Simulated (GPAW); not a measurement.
**Core-hole calculation of the Br K edge in KBr (Pm-3m)**

What does one-electron theory with a core hole give for the Br K edge of KBr (Pm-3m)?

Method: X-ray absorption from dipole matrix elements to empty bands, plane-wave PAW LDA, in GPAW 26.7.0.

## (1) The starting structure

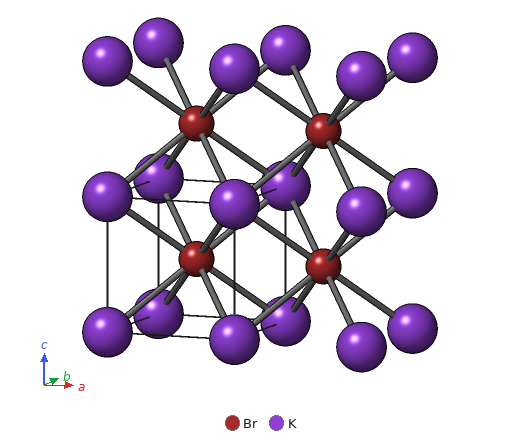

The cell as given, slightly off an axis (bromine red, potassium purple). 2×1×2 cells are drawn. Some periodic images of atoms are drawn too.

Coordinates:

```
Br K
1.0
     4.04350    0.00000    0.00000
     0.00000    4.04350    0.00000
     0.00000    0.00000    4.04350
Br K
1 1
Direct
  0.50000 0.50000 0.50000
  0.00000 0.00000 0.00000
```

## (2) The field without a hole

The ground state comes first: it tells whether the system has a gap, which decides how the excited electron is treated.

The input, scf.py:

```python
import numpy as np
from ase import Atoms
from ase.parallel import parprint, paropen
from gpaw import GPAW, PW, FermiDirac, Mixer, MixerDif, setup_paths
from gpaw.test import gen
setup_paths.insert(0, '.')
gen('Br', name='nch1s', xcname='LDA', corehole=(1, 0, 0), write_xml=True)
from gpaw.mpi import world
world.barrier()

atoms = Atoms('BrK',
    cell=[[4.043499, 0, 0],
     [0, 4.043499, 0],
     [0, 0, 4.043499]],
    scaled_positions=[[0.5, 0.5, 0.5],
     [0, 0, 0]],
    pbc=True)
atoms.calc = calc = GPAW(legacy_gpaw=True, mode=PW(430, force_complex_dtype=True), xc='LDA', setups={0: 'nch1s'},
    kpts={'size': (6, 6, 6), 'gamma': True}, occupations=FermiDirac(0.05),
    charge=0, mixer=Mixer(0.1, 5, 50), maxiter=150,
    convergence={'density': 0.0001, 'eigenstates': 1e-6}, txt='scf.txt')
energy = atoms.get_potential_energy() + calc.get_reference_energy()
ef = calc.get_fermi_level()
out = dict(energy=energy, fermi=ef, forces=atoms.get_forces().tolist())
parprint(f'all-electron energy {energy:.4f} eV, Fermi level {ef:.4f} eV')
ev = np.array([[calc.get_eigenvalues(k, s) for k in range(len(calc.get_ibz_k_points()))] for s in range(calc.get_number_of_spins())])
out['homo'], out['lumo'], out['counts'] = ev[ev < ef].max(), ev[ev > ef].min(), sorted(set((ev < ef).sum((0, 2)).tolist()))
out['filled'] = (ev[:, 0] < ef).sum(1).tolist()
import json
with paropen('out.json', 'w') as f:
    json.dump(out, f)
```

Launch:

```console
$ OMP_NUM_THREADS=1 mpirun -n 4 gpaw python scf.py
```

Numbers of over 12 decimals in the logs are rounded to 6 here.

Output:

```text
Input parameters:
  convergence: {density: 0.0001,
                eigenstates: 1e-06}
  kpts: {gamma: True,
         size: (6, 6, 6)}
  maxiter: 150
  mixer: {backend: pulay,
          beta: 0.1,
          method: separate,
          nmaxold: 5,
          weight: 50}
  mode: {ecut: 430.0,
         force_complex_dtype: True,
         name: pw}
  occupations: {fixmagmom: False,
                name: fermi-dirac,
                width: 0.05}
  setups: {0: nch1s}

Initialize ...

[... PAW data sets ...]

Reference energy: -87153.214366  # eV

Spin-paired calculation

[... convergence settings ...]
Symmetries present (total): 48
  [... symmetry matrices ...]

216 k-points: 6 x 6 x 6 Monkhorst-Pack grid + [1/12,1/12,1/12]
20 k-points in the irreducible part of the Brillouin zone
       k-points in crystal coordinates                weights
   0:     0.00000000    0.00000000    0.00000000          1/216
   1:     0.16666667    0.00000000    0.00000000          6/216
   2:     0.16666667    0.16666667    0.00000000         12/216
   3:     0.16666667    0.16666667    0.16666667          8/216
   4:     0.33333333    0.00000000    0.00000000          6/216
   5:     0.33333333    0.16666667    0.00000000         24/216
   6:     0.33333333    0.16666667    0.16666667         24/216
   7:     0.33333333    0.33333333    0.00000000         12/216
   8:     0.33333333    0.33333333    0.16666667         24/216
   9:     0.33333333    0.33333333    0.33333333          8/216
          ...
  19:     0.50000000    0.50000000    0.50000000          1/216

Wave functions: Plane wave expansion
  Cutoff energy: 430.000 eV
  Number of coefficients (min, max): 1322, 1357
  Pulay-stress correction: 0.000000 eV/Ang^3 (de/decut=0.000000)
  Using FFTW library
  Wavefunction extrapolation:
    Improved wavefunction reuse through dual PAW basis

Occupation numbers: Fermi-Dirac:
  width: 0.0500  # eV

Eigensolver
   Davidson(niter=2)

Densities:
  Coarse grid: 20*20*20 grid
  Fine grid: 40*40*40 grid
  Total Charge: 0.000000

Density mixing:
  Method: separate
  Backend: pulay
  Linear mixing parameter: 0.1
  old densities: 5
  Width of damping distribution: 1.1
  Damping of long wavelength oscillations: 50

[... Hamiltonian set-up ...]
Number of atoms: 2
Number of atomic orbitals: 9
Number of bands in calculation: 9
Number of valence electrons: 16
Bands to converge: occupied

... initialized

Initializing position-dependent things.

Density initialized from atomic densities
Creating initial wave functions:
  9 bands from LCAO basis set

Positions:
   0 Br     2.021749    2.021749    2.021749    ( 0.0000,  0.0000,  0.0000)
   1 K      0.000000    0.000000    0.000000    ( 0.0000,  0.0000,  0.0000)

Unit cell:
           periodic     x           y           z      points  spacing
  1. axis:    yes    4.043499    0.000000    0.000000    20     0.2022
  2. axis:    yes    0.000000    4.043499    0.000000    20     0.2022
  3. axis:    yes    0.000000    0.000000    4.043499    20     0.2022

  Lengths:   4.043499   4.043499   4.043499
  Angles:   90.000000  90.000000  90.000000

Effective grid spacing dv^(1/3) = 0.2022

iter:   1    -7.048676
iter:   2    -6.985605   -1.90  -1.36
iter:   3    -6.870317   -1.79  -1.43
iter:   4    -6.858602   -2.07  -1.61
iter:   5    -6.854610   -3.23  -1.78
iter:   6    -6.854976c  -3.52  -2.52
iter:   7    -6.854149c  -3.77  -2.69
iter:   8    -6.854267c  -4.47  -3.15
iter:   9    -6.854141c  -4.54  -3.00
iter:  10    -6.854127c  -6.09c -3.52
iter:  11    -6.854127c  -7.17c -4.47c

Converged after 11 iterations.

Dipole moment: (0.000000, 0.000000, -0.000000) |e|*Ang

Energy contributions relative to reference atoms: (reference = -87153.214366)

Kinetic:         +0.595491
Potential:       -0.497244
External:        +0.000000
XC:              -6.292474
Entropy (-ST):   -0.000000
Local:           -0.659900
SIC:             +0.000000
--------------------------
Free energy:     -6.854127
Extrapolated:    -6.854127

Showing only first 2 kpts
 Kpt  Band  Eigenvalues  Occupancy
  0     6      0.36239    2.00000
  0     7      0.36239    2.00000
  0     8      4.11003    0.00000

  1     6      0.36924    2.00000
  1     7      0.36924    2.00000
  1     8      4.75164    0.00000

Fermi level: 2.01069

Gap: 3.479 eV
Transition (v -> c):
  (s=0, k=16, n=7, [0.50, 0.50, 0.00]) -> (s=0, k=0, n=8, [0.00, 0.00, 0.00])
Direct/indirect transitions are different
Direct gap: 3.748 eV
Transition at: (s=0, k=0, n=7, [0.00, 0.00, 0.00])

Forces in eV/Ang:
  0 Br   -0.00000    0.00000    0.00000
  1 K     0.00000    0.00000    0.00000
Scalar-relativistic atomic LDA calculation for Br (Bromine, Z=35)
Core hole in 1s state (1s occupation: 2.0)
600 radial gridpoints.
|------------------------------------------------|
|------------------------------------------------|
[... the atom generator's iteration count ...]

Energy contributions:
-------------------------
Kinetic:    +2656.436810
XC:           -88.730960
Potential:  -5170.018878
-------------------------
Total:      -2602.313029

state      eigenvalue         ekin         rmax
-----------------------------------------------
1s^2.0 :  -488.260261   622.796606        0.028
2s^2.0 :   -63.564349   121.903013        0.160
2p^6.0 :   -56.150402   118.652045        0.127
3s^2.0 :    -8.711896    29.180009        0.485
3p^6.0 :    -6.365813    26.544782        0.481
3d^10.0:    -2.462203    21.474651        0.430
4s^2.0 :    -0.746223     4.366901        1.412
4p^5.0 :    -0.294109     2.803255        1.660
-----------------------------------------------
(units: Bohr and Hartree)

Generating PAW setup
Kinetic energy of the core from tauc = 2668.393520
Cutoffs:
rc(s)=2.100
rc(p)=2.100
rc(d)=2.100
rc(vbar)=1.890
rc(comp)=2.100
rc(nct)=2.100

Kinetic energy of the core states: 2633.686733
Charge: 0.0
Core electrons: 28.0
Valence electrons: 7.0
Pseudo-core charge: 0.342802
Shape function alpha=2.268
Pseudo-electron charge 7.950439
state    eigenvalue         norm
--------------------------------
4s(2) :    -0.746223     1.280310
*s    :     0.253777
4p(5) :    -0.294109     1.009404
*p    :     0.705891
*d    :     0.000000
--------------------------------

Diagonalizing with gridspacing h=0.050

state   all-electron     PAW
-------------------------------
4s:      -0.746223    -0.746605
4p:      -0.294109    -0.294500
*d:                    0.043415
*f:                    0.075014
-------------------------------
all-electron energy -87160.0685 eV, Fermi level 2.0107 eV
```

It took 3.9 s on 4 MPI ranks of AMD EPYC 9R14 (Zen 4), shared host; peak memory 0.16 GiB; 14 s of CPU time.

The mesh shows a gap of 3.48 eV, so the hole is first treated in a charged cell, without the excited electron.

## (3) Spectrum without a core hole, Br atom 1

This cheap baseline ignores the attraction of the hole: it shows the absorber's empty states as they are in the ground state. The data set with a hole of occupation 0 only carries the core orbital.

The absorber has 8 K at 3.50 Å (cubic, site symmetry m-3m).

The input, xas.py:

```python
import numpy as np
from ase import Atoms
from ase.parallel import parprint, paropen
from gpaw import GPAW, PW, FermiDirac, Mixer, MixerDif, setup_paths
from gpaw.test import gen
setup_paths.insert(0, '.')
gen('Br', name='nch1s', xcname='LDA', corehole=(1, 0, 0), write_xml=True)
from gpaw.mpi import world
world.barrier()

atoms = Atoms('BrK',
    cell=[[4.043499, 0, 0],
     [0, 4.043499, 0],
     [0, 0, 4.043499]],
    scaled_positions=[[0.5, 0.5, 0.5],
     [0, 0, 0]],
    pbc=True)
atoms.calc = calc = GPAW(legacy_gpaw=True, mode=PW(430, force_complex_dtype=True), xc='LDA', setups={0: 'nch1s'},
    kpts={'size': (6, 6, 6), 'gamma': True}, occupations=FermiDirac(0.02),
    charge=0, mixer=Mixer(0.1, 5, 50), maxiter=150,
    convergence={'density': 0.0001, 'eigenstates': 1e-6}, txt='scf.txt')
energy = atoms.get_potential_energy() + calc.get_reference_energy()
ef = calc.get_fermi_level()
out = dict(energy=energy, fermi=ef, forces=atoms.get_forces().tolist())
parprint(f'all-electron energy {energy:.4f} eV, Fermi level {ef:.4f} eV')
ev = np.array([[calc.get_eigenvalues(k, s) for k in range(len(calc.get_ibz_k_points()))] for s in range(calc.get_number_of_spins())])
out['homo'], out['lumo'], out['counts'] = ev[ev < ef].max(), ev[ev > ef].min(), sorted(set((ev < ef).sum((0, 2)).tolist()))
out['filled'] = (ev[:, 0] < ef).sum(1).tolist()

from ase.units import Ha
from gpaw.xas import dipole_matrix_elements
nb = int(calc.get_number_of_electrons() / 2) + 43
top, nb = nb, nb + 8 + nb // 12
nscf = calc.fixed_density(kpts={'size': (5, 5, 5), 'gamma': True}, nbands=nb,
    convergence={'bands': top, 'eigenstates': 5e-3}, maxiter=60, txt='nscf.txt')
cell = atoms.cell.array
ops = [cell.T @ U.T @ np.linalg.inv(cell.T) for U in nscf.wfs.kd.symmetry.op_scc]
filled = [8]  # bands filled in the ground state, by spin
E = np.arange(-25, 34, 0.1)
fwhm = np.interp(E, [4, 25], [2.52, 3.5])
Y, X, zero, highest = 0, 0, 1e9, 1e9
for spin in range(nscf.get_number_of_spins()):
    wfs = nscf.wfs
    mine = wfs.bd.get_slice()  # this rank's bands
    A = dipole_matrix_elements(wfs.setups[0])
    eps = np.zeros((wfs.kd.nibzkpts, nb))
    d = np.zeros((3, A.shape[1], wfs.kd.nibzkpts, nb), complex)
    for kpt in wfs.kpt_u:
        if kpt.s == spin and 0 in kpt.P_ani:
            eps[kpt.k, mine] = kpt.eps_n * Ha
            d[:, :, kpt.k, mine] = (kpt.weight * wfs.nspins / 2) ** 0.5 * np.inner(A, kpt.P_ani[0])
    world.sum(eps)
    world.sum(d)
    T = np.einsum('amkn,bmkn->abkn', d, d.conj()).real
    T = sum(np.einsum('ai,ijkn,bj->abkn', R, T, R) for R in ops) / len(ops)
    empty = np.ones_like(eps, bool) & (np.arange(nb) >= filled[spin])
    zero, highest = min(zero, eps[empty].min()), min(highest, eps[:, top - 1].min())
    lines = [(eps, T, empty)] if spin == 0 else lines + [(eps, T, empty)]
for eps, T, empty in lines:
    f = np.einsum('aakn->akn', T).reshape(3, -1)
    x = eps.ravel() - zero
    w = np.interp(x, E, fwhm) / 2.35482
    g = np.exp(-0.5 * ((E[:, None] - x) / w) ** 2) / (w * (2 * np.pi) ** 0.5)
    Y = Y + (f * empty.ravel()) @ g.T
    X = X + (f * ~empty.ravel()) @ g.T
out.update(E=E.round(2).tolist(), xas=Y.tolist(), xes=X.tolist(), zero=zero, valid=highest - zero, nk=len(eps), nb=nb)
for i in range(0, len(E), 10):
    parprint(f'{E[i]:7.2f}', *(f'{v:10.3e}' for v in Y[:, i]))
import json
with paropen('out.json', 'w') as f:
    json.dump(out, f)
```

Launch:

```console
$ OMP_NUM_THREADS=1 mpirun -n 4 gpaw python xas.py
```

Output:

```text
Input parameters:
  convergence: {density: 0.0001,
                eigenstates: 1e-06}
  kpts: {gamma: True,
         size: (6, 6, 6)}
  maxiter: 150
  mixer: {backend: pulay,
          beta: 0.1,
          method: separate,
          nmaxold: 5,
          weight: 50}
  mode: {ecut: 430.0,
         force_complex_dtype: True,
         name: pw}
  occupations: {fixmagmom: False,
                name: fermi-dirac,
[...]
*p    :     0.705891
*d    :     0.000000
--------------------------------

Diagonalizing with gridspacing h=0.050

state   all-electron     PAW
-------------------------------
4s:      -0.746223    -0.746605
4p:      -0.294109    -0.294500
*d:                    0.043415
*f:                    0.075014
-------------------------------
all-electron energy -87160.0685 eV, Fermi level 2.0107 eV
[...]
32.00  7.001e-08  7.001e-08  7.001e-08
  33.00  8.708e-08  8.708e-08  8.708e-08
[key lines of the parts left out:]
Converged after 11 iterations.
Dipole moment: (0.000000, -0.000000, 0.000000) |e|*Ang
Free energy:     -6.854127
Fermi level: 2.01069
```

The job ended after 5 s (4 MPI ranks; peak memory 0.17 GiB; 19 s of CPU time).

The Br K spectrum, Br atom 1, no core hole (energy from the lowest empty level; intensity scaled to a mean of 1 over the first 20 eV):

```tsv
E (eV)	intensity
-2.0	0.00
-0.5	0.03
1.0	0.27
2.5	0.83
4.0	1.51
5.5	2.04
7.0	1.17
8.5	0.77
10.0	0.61
11.5	0.46
13.0	0.58
14.5	1.03
16.0	1.21
17.5	1.29
19.0	1.31
20.5	1.17
22.0	0.91
23.5	0.83
25.0	0.75
26.5	0.80
28.0	1.02
29.5	0.95
31.0	0.78
```

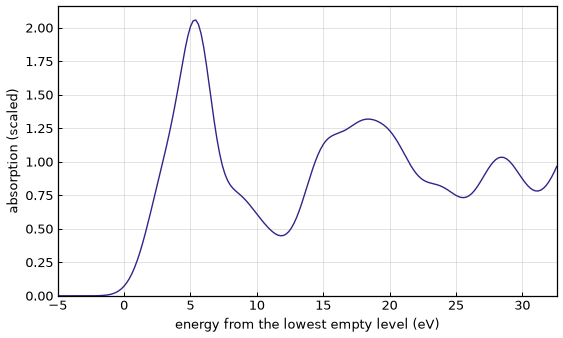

The Br K edge, Br atom 1, no core hole: main maxima at 5.4, 18.4 and 28.4 eV.

Main maxima below 30 eV (height): 5.4 eV (2.06), 18.4 eV (1.32) and 28.4 eV (1.03). A K edge sees empty p states on the absorber.

The same matrix elements for filled bands give the Br K emission of Br atom 1 (ground-state approximation; energy from the lowest empty level, largest value 1):

```tsv
E (eV)	emission
-24.0	0.00
-22.5	0.00
-21.0	0.00
-19.5	0.00
-18.0	0.00
-16.5	0.00
-15.0	0.00
-13.5	0.00
-12.0	0.00
-10.5	0.00
-9.0	0.00
-7.5	0.03
-6.0	0.39
-4.5	0.99
-3.0	0.53
-1.5	0.06
0.0	0.00
1.5	0.00
3.0	0.00
```

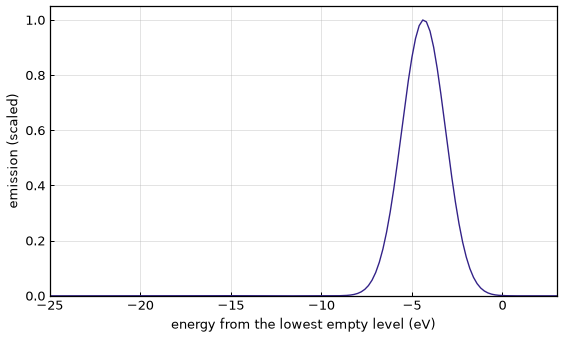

X-ray emission from the filled bands.

Emission maxima: -4.4 eV (1.00).

## (4) Supercell without a hole, the energy reference

The photon energy needs a difference of total energies, so the cell and mesh of the coming hole run are first run without a hole.

Edit scf.py of step 2 so:

```diff
@@ -10,11 +10,13 @@
 
-atoms = Atoms('BrK',
-    cell=[[4.043499, 0, 0],
-     [0, 4.043499, 0],
-     [0, 0, 4.043499]],
-    scaled_positions=[[0.5, 0.5, 0.5],
-     [0, 0, 0]],
+atoms = Atoms('Br2K2',
+    cell=[[4.043499, 0, 4.043499],
+     [0, 4.043499, 4.043499],
+     [-4.043499, 0, 4.043499]],
+    scaled_positions=[[0.25, 0.5, 0.75],
+     [0.75, 0.5, 0.25],
+     [0, 0, 0],
+     [0.5, 0, 0.5]],
     pbc=True)
 atoms.calc = calc = GPAW(legacy_gpaw=True, mode=PW(430, force_complex_dtype=True), xc='LDA', setups={0: 'nch1s'},
-    kpts={'size': (6, 6, 6), 'gamma': True}, occupations=FermiDirac(0.05),
+    kpts={'size': (5, 5, 5), 'gamma': True}, occupations=FermiDirac(0.02),
     charge=0, mixer=Mixer(0.1, 5, 50), maxiter=150,
```

Launch:

```console
$ OMP_NUM_THREADS=1 mpirun -n 4 gpaw python scf.py
```

Output:

```text
Input parameters:
  convergence: {density: 0.0001,
                eigenstates: 1e-06}
  kpts: {gamma: True,
         size: (5, 5, 5)}
  maxiter: 150
  mixer: {backend: pulay,
          beta: 0.1,
          method: separate,
          nmaxold: 5,
          weight: 50}
  mode: {ecut: 430.0,
         force_complex_dtype: True,
         name: pw}
  occupations: {fixmagmom: False,
                name: fermi-dirac,
[...]
4s(2) :    -0.746223     1.280310
*s    :     0.253777
4p(5) :    -0.294109     1.009404
*p    :     0.705891
*d    :     0.000000
--------------------------------

Diagonalizing with gridspacing h=0.050

state   all-electron     PAW
-------------------------------
4s:      -0.746223    -0.746605
4p:      -0.294109    -0.294500
*d:                    0.043415
*f:                    0.075014
-------------------------------
all-electron energy -174320.1375 eV, Fermi level 1.9912 eV
[key lines of the parts left out:]
Converged after 11 iterations.
Dipole moment: (-0.000000, -0.000000, 0.000000) |e|*Ang
Free energy:    -13.708715
Fermi level: 1.99118
```

The job ended after 4.7 s (4 MPI ranks; peak memory 0.17 GiB; 18 s of CPU time).

Reference energy: -174320.138 eV with the cores included.

[end of part 1 of 3]

[Banner, clock and machine lines of the logs are left out without a mark of their own.]

[Logs are printed without paths, hosts, clocks, repeated set-up lines and the standing remarks that a program may print on its own settings, such as how far it seeks lower states.]

[Hosts, paths, dates, database ids (printed as entryN), source tags and the programs' standing remarks are cut or masked in the printed files.]

[Lists of maxima count a maximum above −3 eV only where it reaches 4 % of the highest in the window and stands out from its surroundings by 2 % of it (1.5 % where it reaches 55 %); shoulders and weaker maxima are passed over, and of the rest the first, up to two pre-edge ones and the few strongest are named.]
